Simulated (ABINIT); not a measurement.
## A GW chain in ABINIT: CaF2 (Fluorite)

How does a plane-wave GW calculation on CaF2 (Fluorite) run from the first input to the gap?

Calculated with ABINIT 10.8.3; LDA and many-body steps on it, plane waves.

**1. The structure**

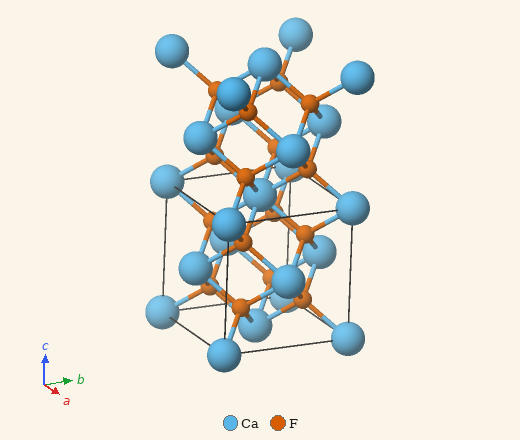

The starting structure, seen slightly off an axis (calcium blue, fluorine orange). 1×1×2 cells are drawn. This picture shows the conventional cell, with its axes. Some periodic images of atoms are drawn too.

The cell and positions come from the Crystallography Open Database and are kept as given unless a step says otherwise.

**2. Ground state**

This step: ABINIT 10.8.3; DFT, LDA, plane waves, norm-conserving pseudopotentials.

The ground-state density comes first.

Input file run.abi:

```
acell 3*1.0 Angstrom
rprim 
  0.000000000000 2.731000000000 2.731000000000
  2.731000000000 0.000000000000 2.731000000000
  2.731000000000 2.731000000000 -0.000000000000
ntypat 2
znucl 20 9
natom 3
typat 1 2 2
xred 
  0.000000000000 0.000000000000 0.000000000000
  0.250000000000 0.250000000000 0.250000000000
  0.750000000000 0.750000000000 0.750000000000
pp_dirpath "pseudos"
pseudos "Ca.upf, F.upf"
ecut 36
ngkpt 6 6 6
nshiftk 1
shiftk 0 0 0
kptopt 1
chksymbreak 0
nband 17
occopt 1
tolvrs 1e-10
nstep 60
prtwf 0
optforces 0
optstress 0
indata_prefix "in"
outdata_prefix "out"
tmpdata_prefix "tmp"
```

Launch:

```console
$ OMP_NUM_THREADS=1 mpirun -n 4 abinit run.abi > log
```

Numbers of over 12 decimals in the logs are rounded to 6 here.

What it wrote:

```text
.Version 10.8.3 of ABINIT. v10.8.2 released Aug 2026.

 Symmetries : space group Fm -3 m (#225); Bravais cF (face-center cubic)
================================================================================
 Values of the parameters that define the memory need of the present run
     intxc =       0    ionmov =       0      iscf =       7    lmnmax =       6
     lnmax =       6     mgfft =      40  mpssoang =       3    mqgrid =    3001
     natom =       3  nloc_mem =       1    nspden =       1   nspinor =       1
    nsppol =       1      nsym =      48    n1xccc =    2501    ntypat =       2
    occopt =       1   xclevel =       1
-    mband =          17        mffmem =           1         mkmem =           4
       mpw =        2858          nfft =       64000          nkpt =          16
================================================================================
  Rough estimation (10% accuracy) of disk space for files :
================================================================================

--------------------------------------------------------------------------------
------------- Echo of variables that govern the present computation ------------
--------------------------------------------------------------------------------
 -outvars: echo values of preprocessed input variables --------
            acell      1.8897261259E+00  1.8897261259E+00  1.8897261259E+00 Bohr

      chksymbreak           0
             ecut      3.60000000E+01 Hartree
-          fftalg         312

              ixc       -1012
              kpt      0.00000000E+00  0.00000000E+00  0.00000000E+00
                       1.66666667E-01  0.00000000E+00  0.00000000E+00
                       3.33333333E-01  0.00000000E+00  0.00000000E+00
                       5.00000000E-01  0.00000000E+00  0.00000000E+00
                       1.66666667E-01  1.66666667E-01  0.00000000E+00
                       3.33333333E-01  1.66666667E-01  0.00000000E+00
                       5.00000000E-01  1.66666667E-01  0.00000000E+00
                      -3.33333333E-01  1.66666667E-01  0.00000000E+00
                      -1.66666667E-01  1.66666667E-01  0.00000000E+00
   [... 5 further rows ...]
                      -3.33333333E-01  3.33333333E-01  1.66666667E-01
                      -3.33333333E-01  5.00000000E-01  1.66666667E-01
         kptrlatt        6    0    0      0    6    0      0    0    6
          kptrlen      4.37911969E+01
P           mkmem           4
            natom           3
            nband          17
            ngfft          40      40      40
             nkpt          16
            nstep          60
             nsym          48
           ntypat           2
              occ      2.000000  2.000000  2.000000  2.000000  2.000000  2.000000
                       2.000000  2.000000  2.000000  2.000000  2.000000  2.000000
                       0.000000  0.000000  0.000000  0.000000  0.000000
        optforces           0
        optstress           0
            prtwf           0
            rprim      0.0000000000E+00  2.7310000000E+00  2.7310000000E+00
[...]
spgroup         225

           tolvrs      1.00000000E-10

             xred      0.0000000000E+00  0.0000000000E+00  0.0000000000E+00
[...]
znucl       20.00000    9.00000

================================================================================

 chkinp: Checking input parameters for consistency.

================================================================================
== DATASET  1 ==================================================================
-   mpi_nproc: 4, omp_nthreads: 1 (-1 if OMP is not activated)

--- !DatasetInfo
iteration_state: {dtset: 1, }
dimensions: {natom: 3, nkpt: 16, mband: 17, nsppol: 1, nspinor: 1, nspden: 1, mpw: 2858, }
cutoff_energies: {ecut:  36.0, pawecutdg:  -1.0, }
electrons: {nelect:   2.40000000E+01, charge:   0.00000000E+00, occopt:   1.00000000E+00, tsmear:   1.00000000E-02, }

 Real(R)+Recip(G) space primitive vectors, cartesian coordinates (Bohr,Bohr^-1):
 R(1)=  0.0000000  5.1608420  5.1608420  G(1)= -0.0968834  0.0968834  0.0968834
 R(2)=  5.1608420  0.0000000  5.1608420  G(2)=  0.0968834 -0.0968834  0.0968834
 R(3)=  5.1608420  5.1608420  0.0000000  G(3)=  0.0968834  0.0968834 -0.0968834
 Unit cell volume ucvol=  2.7491073E+02 bohr^3
 Angles (23,13,12)=  6.00000000E+01  6.00000000E+01  6.00000000E+01 degrees

 getcut: wavevector=  0.0000  0.0000  0.0000  ngfft=  40  40  40
         ecut(hartree)=     36.000   => boxcut(ratio)=   2.02912

--- Pseudopotential description ------------------------------------------------
- Ca Generated using ONCVPSP code by D. R. Hamann
- 20.00000  10.00000  180309                  znucl, zion, pspdat
12 -1012 2 -1 1724                            pspcod,pspxc,lmax,lloc,mmax
     nproj     2     2     2
  pspatm : epsatm=   12.51424511
         --- l  ekb(1:nproj) -->
[...]
pspatm: atomic psp has been read  and splines computed

- F Generated using ONCVPSP code by D. R. Hamann
-  9.00000   7.00000  201202                  znucl, zion, pspdat
12 -1012 2 -1 824                             pspcod,pspxc,lmax,lloc,mmax
     nproj     2     2     1
  pspatm : epsatm=    4.94580260
         --- l  ekb(1:nproj) -->
[...]
2   -2.364936
 pspatm: atomic psp has been read  and splines computed

   5.37740407E+02                                ecore*ucvol(ha*bohr**3)
--------------------------------------------------------------------------------

_setup2: Arith. and geom. avg. npw (full set) are    2834.199    2834.169

================================================================================

--- !BeginCycle
iteration_state: {dtset: 1, }
solver: {iscf: 7, nstep: 60, nline: 4, wfoptalg: 0, }
tolerances: {tolvrs: 1.00E-10, }

     iter   Etot(hartree)      deltaE(h)  residm     vres2
 ETOT  1  -87.977077106413    -8.798E+01 8.689E-02 2.435E+02
 ETOT  2  -87.998342006827    -2.126E-02 5.165E-02 2.809E+02
 ETOT  3  -88.098371342174    -1.000E-01 4.497E-03 4.640E+00
 ETOT  4  -88.099632041519    -1.261E-03 1.525E-03 1.234E-02
 ETOT  5  -88.099635113120    -3.072E-06 1.346E-03 1.236E-03
 ETOT  6  -88.099635264084    -1.510E-07 3.474E-03 1.102E-04
 ETOT  7  -88.099635271649    -7.565E-09 1.704E-03 2.789E-05
 ETOT  8  -88.099635276679    -5.030E-09 3.333E-03 6.923E-07
 ETOT  9  -88.099635276764    -8.531E-11 1.023E-03 4.474E-10
 ETOT 10  -88.099635276759     5.599E-12 1.554E-03 1.985E-11

 At SCF step   10       vres2   =  1.99E-11 < tolvrs=  1.00E-10 =>converged.

--- !ResultsGS
iteration_state: {dtset: 1, }
comment   : Summary of ground state results
lattice_vectors:
- [  0.0000000,   5.1608420,   5.1608420, ]
- [  5.1608420,   0.0000000,   5.1608420, ]
- [  5.1608420,   5.1608420,  -0.0000000, ]
lattice_lengths: [   7.29853,    7.29853,    7.29853, ]
lattice_angles: [ 60.000,  60.000,  60.000, ] # degrees, (23, 13, 12)
lattice_volume:   2.7491073E+02
convergence: {deltae:  5.599E-12, res2:  1.985E-11, residm:  1.554E-03, diffor:  0.000E+00, }
etotal    :  -8.80996353E+01
entropy   :   0.00000000E+00
fermie    :   2.74869346E-02
cartesian_stress_tensor: null
pressure_GPa: null
xred      :
- [  0.0000E+00,   0.0000E+00,   0.0000E+00, Ca]
- [  2.5000E-01,   2.5000E-01,   2.5000E-01,  F]
- [  7.5000E-01,   7.5000E-01,   7.5000E-01,  F]
cartesian_forces: null
force_length_stats: {min: null, max: null, mean: null, }

 Integrated electronic density in atomic spheres:
 ------------------------------------------------
 Atom  Sphere_radius  Integrated_density
[...]
2        2.00000          7.04022151
    3        2.00000          7.04022151
================================================================================

 ----iterations are completed or convergence reached----

 Mean square residual over all n,k,spin=   10.496E-06; max=  15.541E-04
 reduced coordinates (array xred) for    3 atoms
       0.000000000000      0.000000000000      0.000000000000
       0.250000000000      0.250000000000      0.250000000000
       0.750000000000      0.750000000000      0.750000000000
 rms dE/dt=  0.0000E+00; max dE/dt=  0.0000E+00; dE/dt below (all hartree)
    1       0.000000000000      0.000000000000      0.000000000000
    2       0.000000000000      0.000000000000      0.000000000000
    3       0.000000000000      0.000000000000      0.000000000000

 cartesian coordinates (angstrom) at end:
    1      0.000000     0.000000     0.000000
    2      1.365500     1.365500     1.365500
    3      4.096500     4.096500     4.096500
 length scales=  1.889726125908  1.889726125908  1.889726125908 bohr
              =  1.000000000000  1.000000000000  1.000000000000 angstroms
 prteigrs : about to open file out_EIG
 Fermi (or HOMO) energy (hartree) =   0.02749   Average Vxc (hartree)=  -0.38404
 Eigenvalues (hartree) for nkpt=  16  k points:
 kpt#   1, nband= 17, wtk=  0.00463, kpt=  0.0000  0.0000  0.0000 (reduced coord)
  -1.27732   -0.68833   -0.65831   -0.58570   -0.58570   -0.58570   -0.05157   -0.05157
  -0.05157    0.01803    0.01803    0.01803    0.28283    0.36068    0.36068    0.43939
   0.43939
 prteigrs : prtvol=0 or 1, do not print more k-points.

--- !EnergyTerms
iteration_state     : {dtset: 1, }
comment             : Components of total free energy in Hartree
kinetic             :  4.55695032833904E+01
hartree             :  2.22149490119282E+01
xc                  : -1.81518610001680E+01
Ewald energy        : -6.00259886384456E+01
psp_core            :  1.95605460246763E+00
local_psp           : -7.73909115011988E+01
non_local_psp       : -2.27138103473269E+00
total_energy        : -8.80996352767588E+01
total_energy_eV     : -2.39731320364594E+03
band_energy         : -8.96844680049372E+00

== END DATASET(S) ==============================================================
================================================================================

 -outvars: echo values of variables after computation  --------
           etotal     -8.8099635277E+01
            nband          17
             nkpt          16
          spgroup         225
 [... the other variables as echoed above ...]

 Calculation completed.
```

Wall time 7.3 s (4 MPI ranks of Arm Neoverse V2, shared host); peak memory 0.3 GiB; 29 s of CPU time.

Numbers from this step:

| Quantity | Value |
| --- | --- |
| total energy | -2397.3132 eV |
| gap | 6.948 eV |
| k of the valence top | 0.5, 0.5, 0 |
| k of the conduction bottom | 0, 0, 0 |
| least direct gap | 7.206 eV |

The gap is indirect, with the least direct gap 0.26 eV higher.

**3. Bands along the symmetry lines**

Levels along a band path, at the cheap level, show where the edges lie and whether the meshes to come will hold them.

Input file run.abi:

```
acell 3*1.0 Angstrom
rprim 
  0.000000000000 2.731000000000 2.731000000000
  2.731000000000 0.000000000000 2.731000000000
  2.731000000000 2.731000000000 -0.000000000000
ntypat 2
znucl 20 9
natom 3
typat 1 2 2
xred 
  0.000000000000 0.000000000000 0.000000000000
  0.250000000000 0.250000000000 0.250000000000
  0.750000000000 0.750000000000 0.750000000000
pp_dirpath "pseudos"
pseudos "Ca.upf, F.upf"
ecut 36
iscf -2
irdden 1
kptopt 0
nkpt 50
kpt 
  0.00000000 0.00000000 0.00000000
  0.06250000 0.00000000 0.06250000
  0.12500000 0.00000000 0.12500000
  0.18750000 0.00000000 0.18750000
  0.25000000 0.00000000 0.25000000
  0.31250000 0.00000000 0.31250000
  0.37500000 0.00000000 0.37500000
  0.43750000 0.00000000 0.43750000
  0.50000000 0.00000000 0.50000000
  0.51562500 0.03125000 0.51562500
  0.53125000 0.06250000 0.53125000
  0.54687500 0.09375000 0.54687500
  0.56250000 0.12500000 0.56250000
  0.57812500 0.15625000 0.57812500
  0.59375000 0.18750000 0.59375000
  0.60937500 0.21875000 0.60937500
  0.62500000 0.25000000 0.62500000
  0.37500000 0.37500000 0.75000000
  0.32812500 0.32812500 0.65625000
  0.28125000 0.28125000 0.56250000
  0.23437500 0.23437500 0.46875000
  0.18750000 0.18750000 0.37500000
  0.14062500 0.14062500 0.28125000
  0.09375000 0.09375000 0.18750000
  0.04687500 0.04687500 0.09375000
  0.00000000 0.00000000 0.00000000
  0.06250000 0.06250000 0.06250000
  0.12500000 0.12500000 0.12500000
  0.18750000 0.18750000 0.18750000
  0.25000000 0.25000000 0.25000000
  0.31250000 0.31250000 0.31250000
  0.37500000 0.37500000 0.37500000
  0.43750000 0.43750000 0.43750000
  0.50000000 0.50000000 0.50000000
  0.50000000 0.46875000 0.53125000
  0.50000000 0.43750000 0.56250000
  0.50000000 0.40625000 0.59375000
  0.50000000 0.37500000 0.62500000
  0.50000000 0.34375000 0.65625000
  0.50000000 0.31250000 0.68750000
  0.50000000 0.28125000 0.71875000
  0.50000000 0.25000000 0.75000000
  0.50000000 0.21875000 0.71875000
  0.50000000 0.18750000 0.68750000
  0.50000000 0.15625000 0.65625000
  0.50000000 0.12500000 0.62500000
  0.50000000 0.09375000 0.59375000
  0.50000000 0.06250000 0.56250000
  0.50000000 0.03125000 0.53125000
  0.50000000 0.00000000 0.50000000
istwfk *1
nband 19
nbdbuf 2
tolwfr 1e-08
nstep 40
prtwf 0
prtvol 0
indata_prefix "in"
outdata_prefix "out"
tmpdata_prefix "tmp"
```

What it wrote:

```text
.Version 10.8.3 of ABINIT. v10.8.2 released Aug 2026.

 Symmetries : space group Fm -3 m (#225); Bravais cF (face-center cubic)
[... echo of the input left out ...]
== DATASET  1 ==================================================================
-   mpi_nproc: 4, omp_nthreads: 1 (-1 if OMP is not activated)

--- !DatasetInfo
iteration_state: {dtset: 1, }
dimensions: {natom: 3, nkpt: 50, mband: 19, nsppol: 1, nspinor: 1, nspden: 1, mpw: 2874, }
cutoff_energies: {ecut:  36.0, pawecutdg:  -1.0, }
electrons: {nelect:   2.40000000E+01, charge:   0.00000000E+00, occopt:   1.00000000E+00, tsmear:   1.00000000E-02, }

 Real(R)+Recip(G) space primitive vectors, cartesian coordinates (Bohr,Bohr^-1):
 R(1)=  0.0000000  5.1608420  5.1608420  G(1)= -0.0968834  0.0968834  0.0968834
 R(2)=  5.1608420  0.0000000  5.1608420  G(2)=  0.0968834 -0.0968834  0.0968834
 R(3)=  5.1608420  5.1608420  0.0000000  G(3)=  0.0968834  0.0968834 -0.0968834
 Unit cell volume ucvol=  2.7491073E+02 bohr^3
 Angles (23,13,12)=  6.00000000E+01  6.00000000E+01  6.00000000E+01 degrees

 getcut: wavevector=  0.0000  0.0000  0.0000  ngfft=  40  40  40
         ecut(hartree)=     36.000   => boxcut(ratio)=   2.02912

--- Pseudopotential description ------------------------------------------------
- Ca Generated using ONCVPSP code by D. R. Hamann
- 20.00000  10.00000  180309                  znucl, zion, pspdat
12 -1012 2 -1 1724                            pspcod,pspxc,lmax,lloc,mmax
     nproj     2     2     2
  pspatm : epsatm=   12.51424511
         --- l  ekb(1:nproj) -->
             0   10.026170    0.975458
             1    2.942990    0.445396
             2   -3.490458   -1.115963
 pspatm: atomic psp has been read  and splines computed

- F Generated using ONCVPSP code by D. R. Hamann
-  9.00000   7.00000  201202                  znucl, zion, pspdat
12 -1012 2 -1 824                             pspcod,pspxc,lmax,lloc,mmax
     nproj     2     2     1
  pspatm : epsatm=    4.94580260
         --- l  ekb(1:nproj) -->
[...]
2   -2.364936
 pspatm: atomic psp has been read  and splines computed

--------------------------------------------------------------------------------

================================================================================
 prteigrs : about to open file out_EIG
 Non-SCF case, kpt    1 (  0.00000  0.00000  0.00000), residuals and eigenvalues=
  2.10E-09  7.44E-09  8.43E-09  1.73E-09  3.81E-09  9.83E-09  2.65E-09  3.33E-09
  5.44E-09  1.46E-09  8.23E-09  9.36E-09  1.43E-09  1.89E-09  5.29E-09  5.59E-09
[...]
-1.2773E+00 -6.8833E-01 -6.5831E-01 -5.8570E-01 -5.8570E-01 -5.8570E-01
 -5.1568E-02 -5.1568E-02 -5.1568E-02  1.8025E-02  1.8025E-02  1.8025E-02
  2.8283E-01  3.6068E-01  3.6068E-01  4.3939E-01  4.3939E-01  4.3939E-01
  6.3485E-01
 Non-SCF case, kpt    2 (  0.06250  0.00000  0.06250), residuals and eigenvalues=
  7.75E-09  7.21E-09  3.82E-09  1.77E-09  7.93E-09  2.52E-09  2.28E-09  4.15E-09
[...]
6.3104E-01
 Non-SCF case, kpt    3 (  0.12500  0.00000  0.12500), residuals and eigenvalues=
[...]
6.2286E-01
[...]
Non-SCF case, kpt   49 (  0.50000  0.03125  0.53125), residuals and eigenvalues=
[...]
5.6199E-01
 Non-SCF case, kpt   50 (  0.50000  0.00000  0.50000), residuals and eigenvalues=
[...]
-7.4685E-02 -3.3967E-02 -3.3967E-02  1.3923E-02  1.3923E-02  2.7487E-02
  3.1780E-01  3.7499E-01  3.9643E-01  4.2631E-01  4.2631E-01  5.0478E-01
  5.6237E-01

--- !ResultsGS
iteration_state: {dtset: 1, }
comment   : Summary of ground state results
lattice_vectors:
- [  0.0000000,   5.1608420,   5.1608420, ]
- [  5.1608420,   0.0000000,   5.1608420, ]
- [  5.1608420,   5.1608420,  -0.0000000, ]
lattice_lengths: [   7.29853,    7.29853,    7.29853, ]
lattice_angles: [ 60.000,  60.000,  60.000, ] # degrees, (23, 13, 12)
lattice_volume:   2.7491073E+02
convergence: {deltae:  0.000E+00, res2:  0.000E+00, residm:  9.993E-09, diffor:  0.000E+00, }
etotal    :  -8.80996353E+01
entropy   :   0.00000000E+00
fermie    :   2.74869346E-02
cartesian_stress_tensor: null
pressure_GPa: null
xred      :
- [  0.0000E+00,   0.0000E+00,   0.0000E+00, Ca]
- [  2.5000E-01,   2.5000E-01,   2.5000E-01,  F]
- [  7.5000E-01,   7.5000E-01,   7.5000E-01,  F]
cartesian_forces: null
force_length_stats: {min: null, max: null, mean: null, }

 Integrated electronic density in atomic spheres:
 ------------------------------------------------
 Atom  Sphere_radius  Integrated_density
[...]
================================================================================

 ----iterations are completed or convergence reached----

 Mean square residual over all n,k,spin=   51.057E-10; max=  99.933E-10
 reduced coordinates (array xred) for    3 atoms
[...]
cartesian coordinates (angstrom) at end:
    1      0.000000     0.000000     0.000000
    2      1.365500     1.365500     1.365500
    3      4.096500     4.096500     4.096500
 length scales=  1.889726125908  1.889726125908  1.889726125908 bohr
              =  1.000000000000  1.000000000000  1.000000000000 angstroms
 prteigrs : about to open file out_EIG
 Eigenvalues (hartree) for nkpt=  50  k points:
 kpt#   1, nband= 19, wtk=  1.00000, kpt=  0.0000  0.0000  0.0000 (reduced coord)
[...]
kpt#   2, nband= 19, wtk=  1.00000, kpt=  0.0625  0.0000  0.0625 (reduced coord)
[...]
kpt#   3, nband= 19, wtk=  1.00000, kpt=  0.1250  0.0000  0.1250 (reduced coord)
[...]
kpt#  49, nband= 19, wtk=  1.00000, kpt=  0.5000  0.0313  0.5313 (reduced coord)
[...]
0.42634    0.50713    0.56199
 kpt#  50, nband= 19, wtk=  1.00000, kpt=  0.5000  0.0000  0.5000 (reduced coord)
  -1.27554   -0.70247   -0.67017   -0.58983   -0.58983   -0.55846   -0.07469   -0.03397
  -0.03397    0.01392    0.01392    0.02749    0.31780    0.37499    0.39643    0.42631
   0.42631    0.50478    0.56237

== END DATASET(S) ==============================================================
================================================================================

 -outvars: echo values of variables after computation  --------
            nband          19
             nkpt          50
          spgroup         225
 [... the other variables as echoed above ...]

 Calculation completed.
```

The job ended after 11 s (4 MPI ranks; peak memory 0.3 GiB; 43 s of CPU time).

Numbers from this step:

| Item | Value |
| --- | --- |
| gap | 6.948 eV |
| k of the valence top | 0.5, 0, 0.5 |
| k of the conduction bottom | 0, 0, 0 |
| least direct gap | 7.206 eV |

The gap is 6.948 eV, as in the run before at this level.

Electronic bands along the path, in eV, zero at the top of the highest filled band:

```tsv
point	band 9	band 10	band 11	band 12	band 13	band 14	band 15	band 16
Γ	-2.15	-0.26	-0.26	-0.26	6.95	9.07	9.07	11.21
X	-1.67	-0.37	-0.37	0.00	7.90	9.46	10.04	10.85
U	-1.53	-0.66	-0.45	-0.10	8.16	9.64	9.74	10.29
jump to K	-1.53	-0.66	-0.45	-0.10	8.16	9.64	9.74	10.29
Γ	-2.15	-0.26	-0.26	-0.26	6.95	9.07	9.07	11.21
L	-1.32	-1.27	-0.85	-0.85	9.29	9.29	9.68	10.34
W	-1.06	-1.06	-0.28	-0.09	8.23	9.67	9.87	9.87
X	-1.67	-0.37	-0.37	0.00	7.90	9.46	10.04	10.85
```

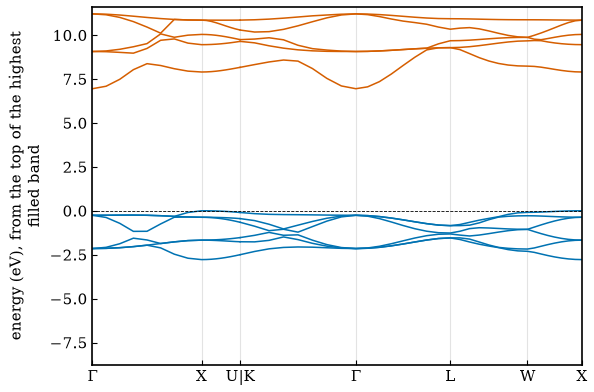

Electronic bands along the path; lines of filled and empty bands in two colours.

(Continued in part 2 of 2.)

[Paths, hosts, dates, memory and timing lines, banners, echoed tables and standing remarks are left out of the program output.]

[Logs are printed without paths, hosts, clocks, repeated set-up lines and the standing remarks that a program may print on its own settings, such as how far it seeks lower states.]

[Runs of the session that timed out or met a known fault of the program may be left out.]

[Hosts, paths, dates, database ids (printed as entryN), source tags and the programs' standing remarks are cut or masked in the printed files.]

[G0W0 gaps are taken among the corrected bands and points alone; a level outside them can change the order at an edge.]

[Where the unnamed code stands beside ABINIT at settings called matched, ABINIT's density can come from a denser mesh and the files from another edition; pairs whose starting gaps differed by over 0.03 eV were left out, so agreement reads better than it is.]
